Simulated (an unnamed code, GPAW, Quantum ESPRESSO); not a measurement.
# Angle-resolved view of bilayer T-TaS2, part 8 of 9

Wanted: the bands by layer, the work function or ionisation potential, and valence spectra of bilayer T-TaS2. The plain 1×1 cell leaves out the charge-density wave that the real sheet forms.

unnamed code, Quantum ESPRESSO 7.5 and GPAW 26.7.0; DFT, PBE, plane-wave PAW, default files, scalar-relativistic (the session's first sound run).

So far, work function, upper face (eV): step 3 (relaxation, PBE) 5.07; step 4 (layer-resolved bands, DOS and potential, PBE) 5.12; step 5 (with spin–orbit coupling, PBE spin-orbit) 5.12; step 7 (Quantum ESPRESSO: planar potential) 5.11; step 10 (the same cell in GPAW, PBE, GPAW) 5.13.

### Step 11. GPAW with atomic orbitals

This step: DFT, PBE, PAW datasets of GPAW, numerical atomic orbitals (LCAO), scalar-relativistic (GPAW 26.7.0).

An atomic-orbital basis pays off in large cells; this run shows what it costs in accuracy.

Input file run.py:

```python
import json
import numpy as np
from ase import Atoms
from ase.parallel import paropen
from gpaw import GPAW, PW, FermiDirac, Mixer, MixerDif, setup_paths

atoms = Atoms(['S', 'Ta', 'S', 'S', 'Ta', 'S'],
              cell=[[3.35, 0.0, 0.0], [-1.675, 2.901185, 0.0], [0.0, 0.0, 23.79]],
              scaled_positions=[[0.333333, 0.666667, 0.684942], [0.0, 0.0, 0.620297], [0.666667, 0.333333, 0.55587], [0.333333, 0.666667, 0.44413], [-0.0, -0.0, 0.379703], [0.666667, 0.333333, 0.315058]],
              pbc=(True, True, True))
params = dict(mode='lcao',
              xc='PBE',
              kpts={'size': (12, 12, 1), 'gamma': True},
              occupations=FermiDirac(0.02),
              nbands=-8,
              maxiter=200,
              txt='gs.txt',
              basis='dzp',
              h=0.2,
              mixer=Mixer(0.05, 8, 80))
atoms.calc = calc = GPAW(**params)
atoms.get_potential_energy()
ef = calc.get_fermi_level()
nk, ns = len(calc.get_ibz_k_points()), calc.get_number_of_spins()
out = dict(free=atoms.get_potential_energy(force_consistent=True), ef=ef, nel=calc.get_number_of_electrons(), cell=atoms.cell[:], frac=atoms.get_scaled_positions(wrap=False),
           eig=[[calc.get_eigenvalues(k, s) for k in range(nk)] for s in range(ns)], forces=atoms.get_forces(apply_constraint=False))
out['v'] = calc.get_electrostatic_potential().mean(axis=(0, 1))
out['site_potential'] = calc.get_atomic_electrostatic_potentials()
dos = calc.dos(shift_fermi_level=False)
e = ef + np.arange(-30, 12, 0.05)
out['e'], out['dos'] = e - ef, dos.raw_dos(e, width=0.12)
kpts = [[0.333333, 0.333333, 0.0], [0.316667, 0.316667, 0.0], [0.3, 0.3, 0.0], [0.283333, 0.283333, 0.0], ..., [0.35, 0.3, 0.0]]  # list cut here
bands = calc.fixed_density(kpts=kpts, symmetry='off', txt='bands.txt')
out['band_e'] = [[bands.get_eigenvalues(k, s) for k in range(len(kpts))] for s in range(ns)]
bands.write('bands.gpw', mode='all')
with paropen('out.json', 'w') as f:
    json.dump(out, f, default=lambda a: a.tolist())
```

The run is started by

```console
$ OMP_NUM_THREADS=1 mpirun -n 4 gpaw python run.py > run.log
```

Numbers of over 12 decimals in the logs are rounded to 6 here.

The program printed:

```text
__  _  _
 | _ |_)|_||  |
 |__||  | ||/\| - 26.7.0

units:  Angstrom and eV
cores:  4
OpenMP: True

Versions:

Paths:

Git-hashes:

OMP_NUM_THREADS: 1

Environment variables:
  GPAW_CPUPY:          False
  GPAW_DEBUG:          False
  GPAW_MPI_BACKEND:    cgpaw
  GPAW_MPI_OPTIONS:    None
  GPAW_NO_C_EXTENSION: False
  GPAW_NO_GPU_MPI:     False
  GPAW_TRACE:          False
  GPAW_USE_GPUS:       False

Input parameters:
  mode=LCAO(),
  basis={'default': 'dzp'},
  h=0.2,
  kpts=MonkhorstPack(size=(12, 12, 1), gamma=True),
  maxiter=200,
  mixer=Pulay(name='pulay', nmaxold=8, beta=0.05, weight=80, sigma=0.015, g_ss=None),
  nbands=-8,
  occupations=Occupations(name='fermi-dirac', width=0.02, fixmagmom=False),
  xc=XC(name='PBE')

         S

       Ta
            S

         S

       Ta
            S

Atoms  # Å, Bohr magnetons
|   | symbol |         x |        y |         z |    initial magnetic moments |
|---|--------|-----------|----------|-----------|-----------------------------|
| 0 |      S | -0.000002 | 1.934124 | 16.294770 | ( 0.0000,  0.0000,  0.0000) |
| 1 |     Ta |  0.000000 | 0.000000 | 14.756866 | ( 0.0000,  0.0000,  0.0000) |
| 2 |      S |  1.675002 | 0.967061 | 13.224147 | ( 0.0000,  0.0000,  0.0000) |
| 3 |      S | -0.000002 | 1.934124 | 10.565853 | ( 0.0000,  0.0000,  0.0000) |
| 4 |     Ta |  0.000000 | 0.000000 |  9.033134 | ( 0.0000,  0.0000,  0.0000) |
| 5 |      S |  1.675002 | 0.967061 |  7.495230 | ( 0.0000,  0.0000,  0.0000) |

Unit cell  # Å
| periodic |         x |        y |         z |   lengths |     angles |
|----------|-----------|----------|-----------|-----------|------------|
|      yes |  3.350000 | 0.000000 |  0.000000 |  3.350000 |  90.000000 |
|      yes | -1.675000 | 2.901185 |  0.000000 |  3.350000 |  90.000000 |
|      yes |  0.000000 | 0.000000 | 23.790000 | 23.790000 | 120.000001 |

Number of symmetries: 2
Symmetry operations  # r_c * U_cc + t_c -> r_c
|   | kind |            matrix            |
|---|------|------------------------------|
| 0 |  E   |  1, 0, 0,  0, 1, 0,  0, 0, 1 |
| 1 |  i   | -1, 0, 0,  0,-1, 0,  0, 0,-1 |

BZ-sampling:
  Number of BZ points: 144
  Number of IBZ points: 74

  Monkhorst-Pack size: [12, 12, 1]
  Monkhorst-Pack shift: [0.041667, 0.041667, 0.0]

K-points  # in reciprocal-cell coordinates
|     |                                coordinates |     weight |
|-----|--------------------------------------------|------------|
|   0 | ( -0.00000000,  -0.00000000,   0.00000000) | 0.00694444 |
|   1 | ( -0.00000000,   0.08333333,   0.00000000) | 0.01388889 |
|   2 | ( -0.00000000,   0.16666667,   0.00000000) | 0.01388889 |
|   3 | ( -0.00000000,   0.25000000,   0.00000000) | 0.01388889 |
|   4 | ( -0.00000000,   0.33333333,   0.00000000) | 0.01388889 |
|   5 | ( -0.00000000,   0.41666667,   0.00000000) | 0.01388889 |
|   6 | ( -0.00000000,   0.50000000,   0.00000000) | 0.00694444 |
|   7 | (  0.08333333,  -0.41666667,   0.00000000) | 0.01388889 |
|   8 | (  0.08333333,  -0.33333333,   0.00000000) | 0.01388889 |
|   9 | (  0.08333333,  -0.25000000,   0.00000000) | 0.01388889 |
| ... |                                            |            |
|  73 | (  0.50000000,   0.50000000,   0.00000000) | 0.00694444 |

basis functions: 110
Spin-components: 1 (collinear spins)
Bands:           33
Projectors:      32
Spin-degeneracy: 2
Datatype:        <class 'complex'>

  Storage: CPU
  Wave functions: 4_297_920 bytes (1_074_480 per core)

Parallelization:
  kpt:    4
  domain: 1
  band:   1

Density:
  Valence electrons: 50.0
  Components: 1
  Grid points: [ 16  16 120]
  Charge: 0.0  # |e|

Potential:
  Grid points: [ 16  16 120]

species:
  S:
    name:    Sulfur
    Z:       16.0
    valence: 6
    core:    10
    charge:  0.0  # [|e|]
    file:    S.PBE.gz
    compensation charges:
      type: gauss
      rc: 0.24  # [Å]
      lmax: 2
    cutoffs:
      filter: 1.77  # [Å]
      core: 1.66  # [Å]
    projectors
    | kind |    occ | energy [eV] | rcut [Å] |
    |------|--------|-------------|----------|
    |   3s |  2.000 |     -17.254 |    0.974 |
    |   3p |  4.000 |      -7.008 |    0.979 |
    |    s |        |       9.957 |    0.974 |
    |    p |        |      20.203 |    0.979 |
    |    d |        |       0.000 |    0.900 |

    LCAO basis set for S:
      Name: dzp
      File: S.dzp.basis.gz
      Number of radial functions: 5
      Number of spherical harmonics: 13
        l=0, rc=5.5156 Bohr: 3s-sz confined orbital
        l=1, rc=6.9375 Bohr: 3p-sz confined orbital
        l=0, rc=3.0469 Bohr: 3s-dz split-valence wave
        l=1, rc=3.9375 Bohr: 3p-dz split-valence wave
        l=2, rc=6.9375 Bohr: d-type Gaussian polarization
      Number of RI-basis functions 0

  Ta:
    name:    Tantalum
    Z:       73.0
    valence: 13
    core:    60
    charge:  0.0  # [|e|]
    file:    Ta.PBE.gz
    compensation charges:
      type: gauss
      rc: 0.42  # [Å]
      lmax: 2
    cutoffs:
      filter: 2.36  # [Å]
      core: 3.45  # [Å]
    projectors
    | kind |    occ | energy [eV] | rcut [Å] |
    |------|--------|-------------|----------|
    |   5s |  2.000 |     -72.790 |    1.365 |
    |   6s |  2.000 |      -5.429 |    1.365 |
    |   5p |  6.000 |     -39.427 |    1.349 |
    |   6p |  0.000 |      -1.396 |    1.349 |
    |   5d |  3.000 |      -3.603 |    1.307 |
    |    d |        |      23.609 |    1.307 |

    LCAO basis set for Ta:
      Name: dzp
      File: Ta.dzp.basis.gz
      Number of radial functions: 11
      Number of spherical harmonics: 29
        l=0, rc=3.4531 Bohr: 5s-sz confined orbital
        l=0, rc=9.2500 Bohr: 6s-sz confined orbital
        l=1, rc=4.1562 Bohr: 5p-sz confined orbital
        l=1, rc=13.0938 Bohr: 6p-sz confined orbital
        l=2, rc=7.7188 Bohr: 5d-sz confined orbital
        l=0, rc=2.2031 Bohr: 5s-dz split-valence wave
        l=0, rc=5.5781 Bohr: 6s-dz split-valence wave
        l=1, rc=2.6094 Bohr: 5p-dz split-valence wave
        l=1, rc=8.1250 Bohr: 6p-dz split-valence wave
        l=2, rc=4.5156 Bohr: 5d-dz split-valence wave
        l=1, rc=9.2500 Bohr: p-type Gaussian polarization
      Number of RI-basis functions 0

Reference energy: -891775.362392  # eV

eigensolver:
  <gpaw.new.lcao.eigensolver.LCAOEigensolver object at 0xcc675812480>
density mixing:
  Pulay-Mixer
  Linear mixing parameters: 0.05
  Old densities: 8
  Fourier metric: weight=80, sigma=0.015

occupation numbers:
  Fermi-Dirac:
    width: 0.0200  # eV

FastPoissonSolver using
    Stencil: 8*3+1=25 point O(h^6) finite-difference Laplacian
[...]
|      yes |  0.000000 | 0.000000 | 23.790000 | 23.790000 | 120.000001 |

Number of symmetries: 2
Symmetry operations  # r_c * U_cc + t_c -> r_c
|   | kind |            matrix            |
|---|------|------------------------------|
| 0 |  E   |  1, 0, 0,  0, 1, 0,  0, 0, 1 |
| 1 |  i   | -1, 0, 0,  0,-1, 0,  0, 0,-1 |

BZ-sampling:
  Number of BZ points: 144
  Number of IBZ points: 74

  Monkhorst-Pack size: [12, 12, 1]
  Monkhorst-Pack shift: [0.041667, 0.041667, 0.0]

K-points  # in reciprocal-cell coordinates
|     |                                coordinates |     weight |
|-----|--------------------------------------------|------------|
|   0 | ( -0.00000000,  -0.00000000,   0.00000000) | 0.00694444 |
|   1 | ( -0.00000000,   0.08333333,   0.00000000) | 0.01388889 |
|   2 | ( -0.00000000,   0.16666667,   0.00000000) | 0.01388889 |
|   3 | ( -0.00000000,   0.25000000,   0.00000000) | 0.01388889 |
|   4 | ( -0.00000000,   0.33333333,   0.00000000) | 0.01388889 |
|   5 | ( -0.00000000,   0.41666667,   0.00000000) | 0.01388889 |
|   6 | ( -0.00000000,   0.50000000,   0.00000000) | 0.00694444 |
|   7 | (  0.08333333,  -0.41666667,   0.00000000) | 0.01388889 |
|   8 | (  0.08333333,  -0.33333333,   0.00000000) | 0.01388889 |
|   9 | (  0.08333333,  -0.25000000,   0.00000000) | 0.01388889 |
| ... |                                            |            |
|  73 | (  0.50000000,   0.50000000,   0.00000000) | 0.00694444 |

basis functions: 110
Spin-components: 1 (collinear spins)
Bands:           33
Projectors:      32
Spin-degeneracy: 2
Datatype:        <class 'complex'>

  Storage: CPU
  Wave functions: 4_297_920 bytes (1_074_480 per core)

Parallelization:
  kpt:    4
  domain: 1
  band:   1

Density:
  Valence electrons: 50.0
  Components: 1
  Grid points: [ 16  16 120]
  Charge: 0.0  # |e|

Potential:
  Grid points: [ 16  16 120]

species:
  S:
    name:    Sulfur
    Z:       16.0
    valence: 6
    core:    10
    charge:  0.0  # [|e|]
    file:    S.PBE.gz
    compensation charges:
      type: gauss
      rc: 0.24  # [Å]
      lmax: 2
    cutoffs:
      filter: 1.77  # [Å]
      core: 1.66  # [Å]
    projectors
    | kind |    occ | energy [eV] | rcut [Å] |
    |------|--------|-------------|----------|
    |   3s |  2.000 |     -17.254 |    0.974 |
    |   3p |  4.000 |      -7.008 |    0.979 |
    |    s |        |       9.957 |    0.974 |
    |    p |        |      20.203 |    0.979 |
    |    d |        |       0.000 |    0.900 |

    LCAO basis set for S:
      Name: dzp
      File: S.dzp.basis.gz
      Number of radial functions: 5
      Number of spherical harmonics: 13
        l=0, rc=5.5156 Bohr: 3s-sz confined orbital
        l=1, rc=6.9375 Bohr: 3p-sz confined orbital
        l=0, rc=3.0469 Bohr: 3s-dz split-valence wave
        l=1, rc=3.9375 Bohr: 3p-dz split-valence wave
        l=2, rc=6.9375 Bohr: d-type Gaussian polarization
      Number of RI-basis functions 0

  Ta:
    name:    Tantalum
    Z:       73.0
    valence: 13
    core:    60
    charge:  0.0  # [|e|]
    file:    Ta.PBE.gz
    compensation charges:
      type: gauss
      rc: 0.42  # [Å]
      lmax: 2
    cutoffs:
      filter: 2.36  # [Å]
      core: 3.45  # [Å]
    projectors
    | kind |    occ | energy [eV] | rcut [Å] |
    |------|--------|-------------|----------|
    |   5s |  2.000 |     -72.790 |    1.365 |
    |   6s |  2.000 |      -5.429 |    1.365 |
    |   5p |  6.000 |     -39.427 |    1.349 |
    |   6p |  0.000 |      -1.396 |    1.349 |
    |   5d |  3.000 |      -3.603 |    1.307 |
    |    d |        |      23.609 |    1.307 |

    LCAO basis set for Ta:
      Name: dzp
      File: Ta.dzp.basis.gz
      Number of radial functions: 11
      Number of spherical harmonics: 29
        l=0, rc=3.4531 Bohr: 5s-sz confined orbital
        l=0, rc=9.2500 Bohr: 6s-sz confined orbital
        l=1, rc=4.1562 Bohr: 5p-sz confined orbital
        l=1, rc=13.0938 Bohr: 6p-sz confined orbital
        l=2, rc=7.7188 Bohr: 5d-sz confined orbital
        l=0, rc=2.2031 Bohr: 5s-dz split-valence wave
        l=0, rc=5.5781 Bohr: 6s-dz split-valence wave
        l=1, rc=2.6094 Bohr: 5p-dz split-valence wave
        l=1, rc=8.1250 Bohr: 6p-dz split-valence wave
        l=2, rc=4.5156 Bohr: 5d-dz split-valence wave
        l=1, rc=9.2500 Bohr: p-type Gaussian polarization
      Number of RI-basis functions 0

Reference energy: -891775.362392  # eV

eigensolver:
  <gpaw.new.lcao.eigensolver.LCAOEigensolver object at 0xcc675ade900>
density mixing:
  Pulay-Mixer
  Linear mixing parameters: 0.05
  Old densities: 8
  Fourier metric: weight=80, sigma=0.015

occupation numbers:
  Fermi-Dirac:
    width: 0.0200  # eV

FastPoissonSolver using
    Stencil: 8*3+1=25 point O(h^6) finite-difference Laplacian
    FFT axes: [np.int64(0), np.int64(1), np.int64(2)]
    FST axes: []

xc functional:
  name: PBE with 2 nearest neighbor stencil
interpolation: tri-quintic # 5. degree polynomial

convergence criteria:
- Maximum [total energy] change in last 3 cyles: 0.0005 eV / valence electron
- Maximum integral of absolute [dens]ity change: 0.0001 electrons / valence electron
- Maximum integral of absolute [eigenst]ate change: 4e-08 eV^2 / valence electron
maximum number of iterations: 200

SCF iterations
|iter     |      energy | eigst |  dens |
|---------|-------------|-------|-------|
|iter:   1|  -41.049988 |      c|       |
|iter:   2|  -40.930870 |      c| -1.27 |
|iter:   3|  -40.671109 |      c| -1.31 |
|iter:   4|  -40.619524 |      c| -1.49 |
|iter:   5|  -40.785844 |      c| -1.67 |
|iter:   6|  -40.630927 |      c| -1.61 |
|iter:   7|  -40.602245 |      c| -1.93 |
|iter:   8|  -40.600212 |      c| -2.51 |
|iter:   9|  -40.600352c|      c| -2.77 |
|iter:  10|  -40.599506c|      c| -2.80 |
|iter:  11|  -40.599500c|      c| -3.75 |
|iter:  12|  -40.599500c|      c| -4.07c|

Converged in 12 steps
Energy contributions relative to reference atoms: (reference = -891775.362392)

Energy contributions:
  Kinetic:          56.709596
  Coulomb:         -59.145469
  Zero:              0.392034
  External:          0.000000
  Xc:              -38.553600
  Entropy:          -0.004122
  Spinorbit:         0.000000
  ----------------------------
  Free energy:     -40.601561
  Extrapolated:    -40.599500

dipole moment: (-12.030905, -20.838138, -0.000000)  # |e|*Ang

Fermi level: 1.391
Eigenvalues  # (at kpt = [-0.000, -0.000, 0.000])
| band index |      eig [eV] | occ [0-2] |
|------------|---------------|-----------|
|          0 |       -67.317 |     2.000 |
|        ... |               |           |
|         16 |        -2.473 |     2.000 |
|         17 |        -2.473 |     2.000 |
|         18 |        -1.778 |     2.000 |
|         19 |        -0.475 |     2.000 |
|         20 |         0.653 |     2.000 |
|         21 |         0.654 |     2.000 |
|         22 |         0.763 |     2.000 |
|         23 |         0.764 |     2.000 |
|         24 |         1.491 |     0.013 |
|         25 |         1.491 |     0.013 |
|         26 |         1.516 |     0.004 |
|         27 |         1.516 |     0.004 |
|         28 |         1.680 |     0.000 |
|         29 |         2.277 |     0.000 |
|         30 |         5.331 |     0.000 |
|         31 |         5.332 |     0.000 |
|         32 |         5.644 |     0.000 |

No gap
No difference between direct/indirect transitions

Forces  # eV/Ang
|        x |        y |        z |
|----------|----------|----------|
|  0.00003 | -0.00001 |  0.51369 |  # S    0
| -0.00000 |  0.00000 |  0.03582 |  # Ta   1
| -0.00003 |  0.00001 | -0.23180 |  # S    2
|  0.00003 | -0.00001 |  0.23180 |  # S    3
|  0.00000 | -0.00000 | -0.03582 |  # Ta   4
| -0.00003 |  0.00001 | -0.51369 |  # S    5

```

Hardware: 4 MPI ranks of AMD EPYC 9R14 (Zen 4), shared host.

Numbers from this step:

```yaml
free_energy: -40.60 eV
fermi_energy: 1.391 eV
work_function_upper_face: 5.126 eV
work_function_lower_face: 5.126 eV
dos_at_the_fermi_level: 3.015 states/eV/cell
```

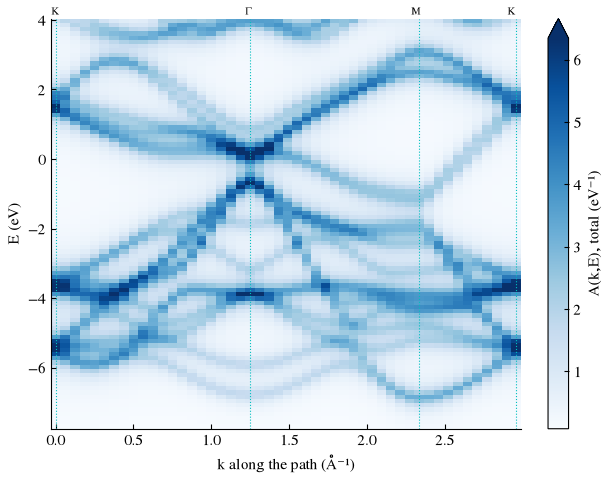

A(k,E), total over k along the path and E. Zero: Fermi level.

[end of part 8 of 9]

[Logs are printed without paths, hosts, clocks, repeated set-up lines and the standing remarks that a program may print on its own settings, such as how far it seeks lower states.]

[Hosts, paths, dates, database ids (printed as entryN), source tags and the programs' standing remarks are cut or masked in the printed files.]

[Maps of the electrostatic potential energy from the unnamed code leave out the sawtooth potential of an applied field or a dipole correction, so their vacuum need not be flat; work functions include it.]
